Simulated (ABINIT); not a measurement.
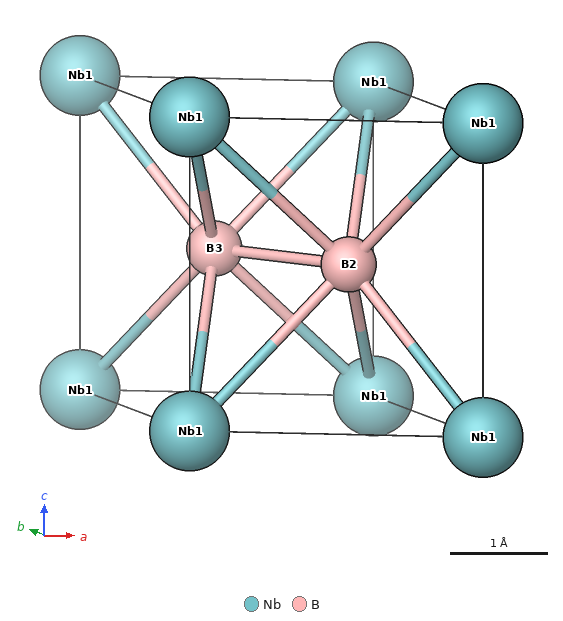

**Figure 1.** The structure as given in the input (ball-and-stick view of the cell of the calculation, seen slightly off an axis; atoms are numbered from 1 in the order of the input). An atom can appear more than once, as a periodic image. Near neighbours in the periodic cell (some may lie outside the picture): Nb has 12 B at 2.43 Å; B has 3 B at 1.78 Å and 6 Nb at 2.43 Å.

Optical-spectrum calculation of NbB2 (part 1 of 2)

NbB2 (P6/mmm, 3 atoms in the cell), computed with Kohn-Sham DFT of a periodic cell, LDA, HGH LDA, no spin polarisation (ABINIT 10.8.3).

The structure derives from an entry of the Crystallography Open Database.

### Input file
```
# Datasets
ndtset 3

# Pseudopotentials
pp_dirpath "./"
pseudos "Nb.hgh, B.hgh"

# Structure
acell 3.086 3.086 3.306 Angstrom
rprim
     1.0000000000     0.0000000000     0.0000000000
    -0.5000000000     0.8660254038     0.0000000000
     0.0000000000     0.0000000000     1.0000000000
ntypat 2
znucl 41 5
natom 3
typat 1 2 2
xred
            0.0            0.0            0.0
            2/3            1/3            1/2
            1/3            2/3            1/2

# Plane-wave basis
ecut 24.0

# k points
ngkpt 12 12 8
nshiftk 1
shiftk 0.0 0.0 0.5
istwfk *1

# Exchange and correlation
ixc 7

# Bands and occupations
occopt 3
tsmear 0.00183747

# SCF cycle
nstep 80

# Output
iomode 3
prteig 0
prtebands 0

# Dataset 1: ground state
nband1 10
tolvrs1 1.0e-12
prtden1 1
prtwf1 0
kptopt1 1

# Dataset 2: empty bands at fixed density
iscf2 -3
getden2 1
nband2 16
nbdbuf2 4
tolwfr2 1.0e-12
nstep2 120
prtden2 0
kptopt2 1

# Dataset 3: wave functions and velocity matrix elements in the full zone
optdriver3 8
wfk_task3 "wfk_optics_fullbz"
getwfk3 2
nband3 12
kptopt3 1
prtevk3 1
inclvkb3 2
```

### File optic.abi
```
&FILES
 ddkfile_1 = 'runo_DS3_1_EVK.nc',
 ddkfile_2 = 'runo_DS3_2_EVK.nc',
 ddkfile_3 = 'runo_DS3_3_EVK.nc',
 wfkfile = 'runo_DS3_WFK.nc'
/
&PARAMETERS
 broadening = 0.003675,
 domega = 0.002,
 maxomega = 0.8,
 scissor = 0.000000,
 tolerance = 0.002
/
&COMPUTATIONS
 num_lin_comp = 2,
 lin_comp = 11,33,
 num_nonlin_comp = 0
/
```

Launch command:
```bash
abinit run.abi > log 2>&1
optic optic.abi > optic.log 2>&1
```

### What the program printed
```
.Version 10.8.3 of ABINIT
 DATASET    1 : space group P6/m m m (#191); Bravais hP (primitive hexag.)
================================================================================
 Values of the parameters that define the memory need for DATASET  1.
     intxc =       0    ionmov =       0      iscf =       7    lmnmax =       6
     lnmax =       6     mgfft =      30  mpssoang =       3    mqgrid =    3001
     natom =       3  nloc_mem =       1    nspden =       1   nspinor =       1
    nsppol =       1      nsym =      24    n1xccc =       0    ntypat =       2
    occopt =       3   xclevel =       1
       mpw =        1050          nfft =       21870          nkpt =          76
================================================================================
================================================================================

 DATASET    2 : space group P6/m m m (#191); Bravais hP (primitive hexag.)
================================================================================
 Values of the parameters that define the memory need for DATASET  2.
     intxc =       0    ionmov =       0      iscf =      -3    lmnmax =       6
     lnmax =       6     mgfft =      30  mpssoang =       3    mqgrid =    3001
     natom =       3  nloc_mem =       1    nspden =       1   nspinor =       1
    nsppol =       1      nsym =      24    n1xccc =       0    ntypat =       2
    occopt =       3   xclevel =       1
       mpw =        1050          nfft =       21870          nkpt =          76
================================================================================
================================================================================

 DATASET    3 : space group P6/m m m (#191); Bravais hP (primitive hexag.)
================================================================================
 Values of the parameters that define the memory need for DATASET  3.
     intxc =       0    ionmov =       0      iscf =       7    lmnmax =       6
     lnmax =       6     mgfft =      30  mpssoang =       3    mqgrid =    3001
     natom =       3  nloc_mem =       1    nspden =       1   nspinor =       1
    nsppol =       1      nsym =      24    n1xccc =       0    ntypat =       2
    occopt =       3   xclevel =       1
       mpw =        1050          nfft =       21870          nkpt =          76
================================================================================
================================================================================

--------------------------------------------------------------------------------
------------- Echo of variables that govern the present computation ------------
--------------------------------------------------------------------------------
 -outvars: echo values of preprocessed input variables --------
            acell      5.8316948246E+00  5.8316948246E+00  6.2474345723E+00 Bohr
              amu      9.29063800E+01  1.08110000E+01
             ecut      2.40000000E+01 Hartree
           getden1          0
           getden2          1
           getden3          0
           getwfk1          0
           getwfk2          0
           getwfk3          2
             iscf1          7
             iscf2         -3
             iscf3          7
              ixc           7
           jdtset        1    2    3
                       outvar_i_n : Printing only first  50 k-points.
         kptrlatt       12    0    0      0   12    0      0    0    8
          kptrlen      4.99794766E+01
            natom           3
            nband1         10
            nband2         16
            nband3         12
           nbdbuf1          0
           nbdbuf2          4
           nbdbuf3          0
           ndtset           3
            ngfft          27      27      30
             nkpt          76
            nstep1         80
            nstep2        120
            nstep3         80
             nsym          24
           ntypat           2
                       prtocc : prtvol=0, do not print more k-points.
                       prtocc : prtvol=0, do not print more k-points.
                       prtocc : prtvol=0, do not print more k-points.
           occopt           3
        optdriver1          0
        optdriver2          0
        optdriver3          8
           prtden1          1
           prtden2          0
           prtden3          1
        prtebands           0
           prteig           0
           prtevk1          0
           prtevk2          0
           prtevk3          1
            prtwf1          0
            prtwf2          1
            prtwf3          1
            rprim      1.0000000000E+00  0.0000000000E+00  0.0000000000E+00
                      -5.0000000000E-01  8.6602540380E-01  0.0000000000E+00
                       0.0000000000E+00  0.0000000000E+00  1.0000000000E+00
           shiftk      0.00000000E+00  0.00000000E+00  5.00000000E-01
          spgroup         191
           tolvrs1     1.00000000E-12
           tolvrs2     0.00000000E+00
           tolvrs3     0.00000000E+00
           tolwfr1     0.00000000E+00
           tolwfr2     1.00000000E-12
           tolwfr3     0.00000000E+00
           tsmear      1.83747000E-03 Hartree
            typat      1  2  2
         wfk_task1          0
         wfk_task2          0
         wfk_task3          7
                       outvars : Printing only first  50 k-points.
           xangst      0.0000000000E+00  0.0000000000E+00  0.0000000000E+00
                       1.5430000000E+00  8.9085146538E-01  1.6530000000E+00
                       2.1231492200E-17  1.7817029308E+00  1.6530000000E+00
            xcart      0.0000000000E+00  0.0000000000E+00  0.0000000000E+00
                       2.9158474123E+00  1.6834652884E+00  3.1237172861E+00
                       4.0121705503E-17  3.3669305768E+00  3.1237172861E+00
             xred      0.0000000000E+00  0.0000000000E+00  0.0000000000E+00
                       6.6666666667E-01  3.3333333333E-01  5.0000000000E-01
                       3.3333333333E-01  6.6666666667E-01  5.0000000000E-01
            znucl       41.00000    5.00000

================================================================================

 chkinp: Checking input parameters for consistency, jdtset=   1.

 chkinp: Checking input parameters for consistency, jdtset=   2.

 chkinp: Checking input parameters for consistency, jdtset=   3.

================================================================================
== DATASET  1 ==================================================================

--- !DatasetInfo
iteration_state: {dtset: 1, }
dimensions: {natom: 3, nkpt: 76, mband: 10, nsppol: 1, nspinor: 1, nspden: 1, mpw: 1050, }
cutoff_energies: {ecut:  24.0, pawecutdg:  -1.0, }
electrons: {nelect:   1.10000000E+01, charge:   0.00000000E+00, occopt:   3.00000000E+00, tsmear:   1.83747000E-03, }
meta: {optdriver: 0, ionmov: 0, optcell: 0, iscf: 7, paral_kgb: 0, }
...

 Exchange-correlation functional for the present dataset will be:
  LDA: Perdew-Wang 92 LSD fit to Ceperley-Alder data - ixc=7
  J.P.Perdew and Y.Wang, PRB 45, 13244 (1992)

 Real(R)+Recip(G) space primitive vectors, cartesian coordinates (Bohr,Bohr^-1):
 R(1)=  5.8316948  0.0000000  0.0000000  G(1)=  0.1714767  0.0990021  0.0000000
 R(2)= -2.9158474  5.0503959  0.0000000  G(2)=  0.0000000  0.1980043  0.0000000
 R(3)=  0.0000000  0.0000000  6.2474346  G(3)=  0.0000000  0.0000000  0.1600657
 Unit cell volume ucvol=  1.8400174E+02 bohr^3
 Angles (23,13,12)=  9.00000000E+01  9.00000000E+01  1.20000000E+02 degrees

 getcut: wavevector=  0.0000  0.0000  0.0000  ngfft=  27  27  30
         ecut(hartree)=     24.000   => boxcut(ratio)=   2.02365

--- Pseudopotential description ------------------------------------------------
- pspini: atom type   1  psp file is ./Nb.hgh
  41.00000   5.00000     10605                znucl, zion, pspdat
    3    1    2    0      2001   0.00000      pspcod,pspxc,lmax,lloc,mmax,r2well

 pspatm : COMMENT -
  the projectors are not normalized,
  so that the KB energies are not consistent with
  definition in PRB44, 8503 (1991).
  However, this does not influence the results obtained hereafter.

- pspini: atom type   2  psp file is ./B.hgh
   5.00000   3.00000     10605                znucl, zion, pspdat
    3    1    1    0      2001   0.00000      pspcod,pspxc,lmax,lloc,mmax,r2well

 pspatm : COMMENT -
  the projectors are not normalized,
  so that the KB energies are not consistent with
  definition in PRB44, 8503 (1991).
  However, this does not influence the results obtained hereafter.

   4.33971567E+02                                ecore*ucvol(ha*bohr**3)
--------------------------------------------------------------------------------

================================================================================

--- !BeginCycle
iteration_state: {dtset: 1, }
solver: {iscf: 7, nstep: 80, nline: 4, wfoptalg: 0, }
tolerances: {tolvrs: 1.00E-12, }
...

     iter   Etot(hartree)      deltaE(h)  residm     vres2
 ETOT  1  -10.842094924986    -1.084E+01 1.232E-01 3.555E+02
 ETOT  2  -10.914957888348    -7.286E-02 3.021E-02 2.104E+02
 ETOT  3  -10.982856295698    -6.790E-02 6.351E-03 5.643E-01
 ETOT  4  -10.983090455117    -2.342E-04 5.605E-03 2.750E-03
 ETOT  5  -10.983091609335    -1.154E-06 2.238E-03 3.368E-06
 ETOT  6  -10.983091612711    -3.376E-09 1.539E-03 1.067E-07
 ETOT  7  -10.983091612761    -5.031E-11 8.692E-04 2.797E-09
 ETOT  8  -10.983091612762    -1.055E-12 6.828E-04 2.027E-11
 ETOT  9  -10.983091612762     3.553E-15 4.053E-04 6.241E-14

 At SCF step    9       vres2   =  6.24E-14 < tolvrs=  1.00E-12 =>converged.

 Cartesian components of stress tensor (hartree/bohr^3)
  sigma(1 1)=  2.39809189E-04  sigma(3 2)=  0.00000000E+00
  sigma(2 2)=  2.39809188E-04  sigma(3 1)=  0.00000000E+00
  sigma(3 3)=  3.85170036E-04  sigma(2 1)=  0.00000000E+00
```
